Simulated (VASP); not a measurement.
# Neighbours in ScGa₃, shell by shell

ScGa₃ (space group Pm3̄m, No. 221), with a = 4.035 Å. The picture shows the structure after relaxing cell and atoms with PBEsol in VASP.

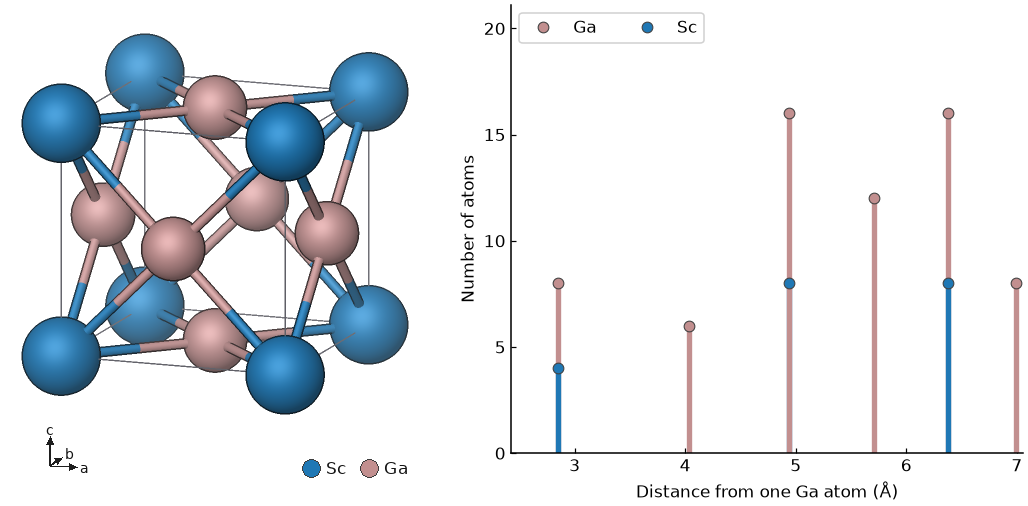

Counting outward from one Ga, the atoms come in shells: 8 Ga at 2.85 Å, 4 Sc at 2.85 Å, 6 Ga at 4.03 Å and 8 Sc at 4.94 Å. A pair distribution function has its peaks at these distances, each broadened by the atoms' motion. The nearest atoms are Ga themselves.

```
distance (Å)  element  atoms
       2.853       Ga      8
       2.853       Sc      4
       4.035       Ga      6
       4.941       Sc      8
       4.941       Ga     16
       5.706       Ga     12
       6.379       Ga     16
       6.379       Sc      8
       6.988       Ga      8
```

Run time: 13 s on 8 MPI ranks of Intel Xeon 6975P-C (Granite Rapids), shared host (VASP, cell relaxation, PBEsol, ScGa3, 4 atoms, k-mesh 10×10×10, cutoff 280 eV).
